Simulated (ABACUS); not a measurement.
# BaO: band-structure run (part 1 of 2)

- system: BaO (Fm-3m, 2 atoms in the cell)
- method: Kohn-Sham DFT of a periodic cell, LDA, GBRV ultrasoft 1.5 LDA, no spin polarisation (ABACUS 3.10.1)

The structure derives from an entry of the Crystallography Open Database.

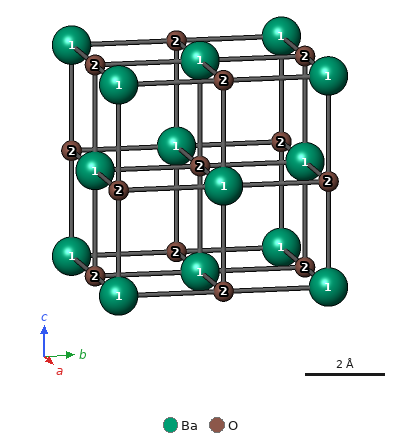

The structure as given in the input (ball-and-stick view of the cell 4 times as large as that of the calculation, set on its symmetry axes, seen slightly off an axis; atoms are numbered from 1 in the order of the input). An atom can appear more than once, as a periodic image.

**Input file**
```
INPUT_PARAMETERS
suffix              BaO
calculation         scf
basis_type          pw
pseudo_dir          ./
symmetry            1
dft_functional      pz
ecutwfc             40
pseudo_rcut         10
nspin               1
nbands              18
ks_solver           dav
smearing_method     fd
smearing_sigma      0.00367493
scf_thr             1e-08
scf_nmax            100
mixing_type         broyden
mixing_beta         0.7
cal_force           1
cal_stress          1
ecutrho             320
out_chg             1
kpar                4
```

**File STRU**
```
ATOMIC_SPECIES
Ba 137.3270 ba_lda_v1.uspp.F.UPF
O 15.9990 o_lda_v1.2.uspp.F.UPF

LATTICE_CONSTANT
1.8897261246

LATTICE_VECTORS
0.0000000000 2.7500000000 2.7500000000
2.7500000000 0.0000000000 2.7500000000
2.7500000000 2.7500000000 0.0000000000

ATOMIC_POSITIONS
Cartesian

Ba
0.0
1
0.0000000000 0.0000000000 0.0000000000 1 1 1

O
0.0
1
2.7500000000 2.7500000000 2.7500000000 1 1 1
```

**File KPT**
```
K_POINTS
0
Gamma
6 6 6 0 0 0
```

Hardware: 4 threads of AMD EPYC (Zen 3), 32 GiB of memory available, shared host.

Command:
```bash
OMP_NUM_THREADS=1 mpirun -np 4 abacus > log
```

**Output**
```
ABACUS v3.10.1

               Atomic-orbital Based Ab-initio Computation at UStc

 ------------------------------------------------------------------------------------

 READING GENERAL INFORMATION
                           global_out_dir = OUT.BaO/
                           global_in_card = INPUT
                               pseudo_dir = ./
                              orbital_dir =
                                    DSIZE = 4
                                    GSIZE = 1

 READING UNITCELL INFORMATION
                                    ntype = 2
                  lattice constant (Bohr) = 1.88973
              lattice constant (Angstrom) = 1

 READING ATOM TYPE 1
                               atom label = Ba
                      L=0, number of zeta = 1
                      L=1, number of zeta = 1
                      L=2, number of zeta = 1
             number of atom for this type = 1

 READING ATOM TYPE 2
                               atom label = O
                      L=0, number of zeta = 1
                      L=1, number of zeta = 1
                      L=2, number of zeta = 1
             number of atom for this type = 1

                        TOTAL ATOM NUMBER = 2
CARTESIAN COORDINATES ( UNIT =       1.889726124600 Bohr ).
    atom                   x                   y                   z     mag                  vx                  vy                  vz
tauc_Ba1            0.0000000000        0.0000000000        0.0000000000  0.0000        0.0000000000        0.0000000000        0.0000000000
tauc_O1            2.7500000000        2.7500000000        2.7500000000  0.0000        0.0000000000        0.0000000000        0.0000000000

                          Volume (Bohr^3) = 280.689
                             Volume (A^3) = 41.5937

 Lattice vectors: (Cartesian coordinate: in unit of a_0)
                   +0               +2.75               +2.75
                +2.75                  +0               +2.75
                +2.75               +2.75                  +0
 Reciprocal vectors: (Cartesian coordinate: in unit of 2 pi/a_0)
            -0.181818           +0.181818           +0.181818
            +0.181818           -0.181818           +0.181818
            +0.181818           +0.181818           -0.181818
 The esolver type has been set to : ksdft_pw

                PAO radial cut off (Bohr) = 10

 Read in pseudopotential file is ba_lda_v1.uspp.F.UPF
                     pseudopotential type = US
          exchange-correlation functional = PZ
                 nonlocal core correction = 1
                        valence electrons = 10
                                     lmax = 3
                           number of zeta = 5
                     number of projectors = 7
                           L of projector = 0
                           L of projector = 0
                           L of projector = 1
                           L of projector = 1
                           L of projector = 2
                           L of projector = 2
                           L of projector = 3
                PAO radial cut off (Bohr) = 10

 Read in pseudopotential file is o_lda_v1.2.uspp.F.UPF
                     pseudopotential type = US
          exchange-correlation functional = PZ
                 nonlocal core correction = 1
                        valence electrons = 6
                                     lmax = 2
                           number of zeta = 2
                     number of projectors = 5
                           L of projector = 0
                           L of projector = 0
                           L of projector = 1
                           L of projector = 1
                           L of projector = 2
     initial pseudo atomic orbital number = 17

 SETUP THE ELECTRONS NUMBER
            electron number of element Ba = 10
      total electron number of element Ba = 10
             electron number of element O = 6
       total electron number of element O = 6
            AUTOSET number of electrons:  = 16
                           occupied bands = 8
                                   NBANDS = 18
                                   NLOCAL = 18

%%%%%%%%%%%%%%%%%%%%%%%%%%%%%%%%%%%%%%%%%%%%%%%%%%%%%%%%%%%%%%%%%%%%%%%%%%%%%%%%%%%%%%%%%%%%%%%%%%%%%%%%%%
 Warning: the number of valence electrons in pseudopotential > 2 for Ba: [Xe] 6s2
 Pseudopotentials with additional electrons can yield (more) accurate outcomes, but may be less efficient.
 If you're confident that your chosen pseudopotential is appropriate, you can safely ignore this warning.
%%%%%%%%%%%%%%%%%%%%%%%%%%%%%%%%%%%%%%%%%%%%%%%%%%%%%%%%%%%%%%%%%%%%%%%%%%%%%%%%%%%%%%%%%%%%%%%%%%%%%%%%%%

 SETUP THE PLANE WAVE BASIS
 energy cutoff for charge/potential (unit:Ry) = 160
            fft grid for charge/potential = [ 30, 30, 30 ]
                        fft grid division = [ 1, 1, 1 ]
        big fft grid for charge/potential = [ 45, 45, 45 ]
                                     nbxx = 91125
                                     nrxx = 27000

 SETUP PLANE WAVES FOR CHARGE/POTENTIAL
                    number of plane waves = 9577
                         number of sticks = 595

 PARALLEL PW FOR CHARGE/POTENTIAL
     PROC   COLUMNS(POT)             PW
        1            595           9577
 --------------- sum -------------------
        1            595           9577
                            number of |g| = 149
                                  max |g| = 14.4132
                                  min |g| = 0

 energy cutoff for dense charge/potential (unit:Ry) = 320
      fft grid for dense charge/potential = [ 45, 45, 45 ]
                                     nrxx = 91125

 SETUP PLANE WAVES FOR dense CHARGE/POTENTIAL
                    number of plane waves = 27221
                         number of sticks = 1189

 PARALLEL PW FOR dense CHARGE/POTENTIAL
     PROC   COLUMNS(POT)             PW
        1           1189          27221
 --------------- sum -------------------
        1           1189          27221
                            number of |g| = 295
                                  max |g| = 28.9256
                                  min |g| = 0

----------- Double Check Mixing Parameters Begin ------------
mixing_type: broyden
mixing_beta: 0.7
mixing_gg0: 1
mixing_gg0_min: 0.1
mixing_ndim: 8
----------- Double Check Mixing Parameters End ------------

 LATTICE VECTORS: (CARTESIAN COORDINATE: IN UNIT OF A0)
                   +0               +2.75               +2.75
                +2.75                  +0               +2.75
                +2.75               +2.75                  +0
                       right hand lattice = 1
                                   NORM_A = 3.88909
                                   NORM_B = 3.88909
                                   NORM_C = 3.88909
                           ALPHA (DEGREE) = 60
                           BETA  (DEGREE) = 60
                           GAMMA (DEGREE) = 60

 The lattice vectors have been changed (STRU_SIMPLE.cif)

(for optimal symmetric configuration:)
                             BRAVAIS TYPE = 3
                     BRAVAIS LATTICE NAME = 03. Cubic F (face-centered)
                                    ibrav = 3
                                    IBRAV = 3
                                  BRAVAIS = FACE CENTERED CUBIC
                       LATTICE CONSTANT A = 5.5
Original cell was already a primitive cell.
                        ROTATION MATRICES = 48
              PURE POINT GROUP OPERATIONS = 48
                   SPACE GROUP OPERATIONS = 48
                              POINT GROUP = O_h
               POINT GROUP IN SPACE GROUP = O_h

 SETUP K-POINTS
                                    nspin = 1
                   Input type of k points = Monkhorst-Pack(Gamma)
                                   nkstot = 216
                       right hand lattice = 1
(for reciprocal lattice: )
                             BRAVAIS TYPE = 2
                     BRAVAIS LATTICE NAME = 02. Cubic I (body-centered)
                                    ibrav = 2
                       right hand lattice = 1
(for k-lattice: )
                             BRAVAIS TYPE = 2
                     BRAVAIS LATTICE NAME = 02. Cubic I (body-centered)
                                    ibrav = 2
                       right hand lattice = 1
                        ROTATION MATRICES = 48
                               nkstot_ibz = 16
K-POINTS REDUCTION ACCORDING TO SYMMETRY
     IBZ    DIRECT_X    DIRECT_Y    DIRECT_Z  WEIGHT  ibz2bz
       1  0.00000000  0.00000000  0.00000000  0.0046       0
       2  0.16666667  0.16666667  0.16666667  0.0370       1
       3  0.33333333  0.33333333  0.33333333  0.0370       2
       4  0.50000000  0.50000000  0.50000000  0.0185       3
       5  0.16666667  0.16666667  0.00000000  0.0278       7
       6  0.33333333  0.33333333  0.16666667  0.1111       8
       7  0.50000000  0.50000000  0.33333333  0.1111       9
       8  0.50000000  0.33333333  0.33333333  0.1111      10
       9  0.33333333  0.16666667  0.16666667  0.0556      11
      10  0.33333333  0.33333333  0.00000000  0.0278      14
      11  0.50000000  0.50000000  0.16666667  0.1111      15
      12 -0.33333333  0.33333333  0.33333333  0.0556      16
      13  0.50000000  0.50000000  0.00000000  0.0139      21
      14  0.50000000  0.33333333  0.16666667  0.1111      51
      15  0.50000000  0.33333333 -0.33333333  0.1111      52
      16  0.50000000  0.33333333 -0.16666667  0.0556      58

                               nkstot now = 16
[... K-POINTS DIRECT COORDINATES: 16 rows ...]

           k-point number in this process = 4
       minimum distributed K point number = 4
[... stars of the k points ...]

[... K-POINTS CARTESIAN COORDINATES: 4 rows ...]

[... K-POINTS DIRECT COORDINATES: 4 rows ...]

 SETUP PLANE WAVES FOR WAVE FUNCTIONS
     energy cutoff for wavefunc (unit:Ry) = 40
              fft grid for wave functions = [ 30, 30, 30 ]
                    number of plane waves = 1471
                         number of sticks = 169

 PARALLEL PW FOR WAVE FUNCTIONS
     PROC   COLUMNS(POT)             PW
        1            169           1471
 --------------- sum -------------------
        1            169           1471

 SETUP NONLOCAL PSEUDOPOTENTIALS IN PLANE WAVE BASIS
 Ba non-local projectors:
 projector 1 L=0
 projector 2 L=0
 projector 3 L=1
 projector 4 L=1
 projector 5 L=2
 projector 6 L=2
 projector 7 L=3
 O non-local projectors:
 projector 1 L=0
 projector 2 L=0
 projector 3 L=1
 projector 4 L=1
 projector 5 L=2
      TOTAL NUMBER OF NONLOCAL PROJECTORS = 38

 Init Non-Local PseudoPotential table :
 Init Non-Local-Pseudopotential done.

                                     npwx = 1243

 Make real space PAO into reciprocal space.
       max mesh points in Pseudopotential = 729
     dq(describe PAO in reciprocal space) = 0.01
                                    max q = 763

 number of pseudo atomic orbitals for Ba is 5
WARNING: norm of atomic wavefunction # 3 of atomic type Ba is 0.998305, renormalized
WARNING: norm of atomic wavefunction # 4 of atomic type Ba is 0.996817, renormalized
WARNING: norm of atomic wavefunction # 5 of atomic type Ba is 0.965494, renormalized

 number of pseudo atomic orbitals for O is 2

 -------------------------------------------
 SELF-CONSISTENT
 -------------------------------------------
                                 init_chg = atomic

 PW ALGORITHM --------------- ION=   1  ELEC=   1--------------------------------

 Density error is 0.690540669747
                          Error Threshold = 0.01
----------------------------------------------------------
     Energy           Rydberg                 eV
----------------------------------------------------------
 E_KohnSham     -102.5492680540      -1395.2543712638
 E_Harris       -98.9170947350       -1345.8361180017
 E_Fermi        0.5183934664         7.0531049491
```
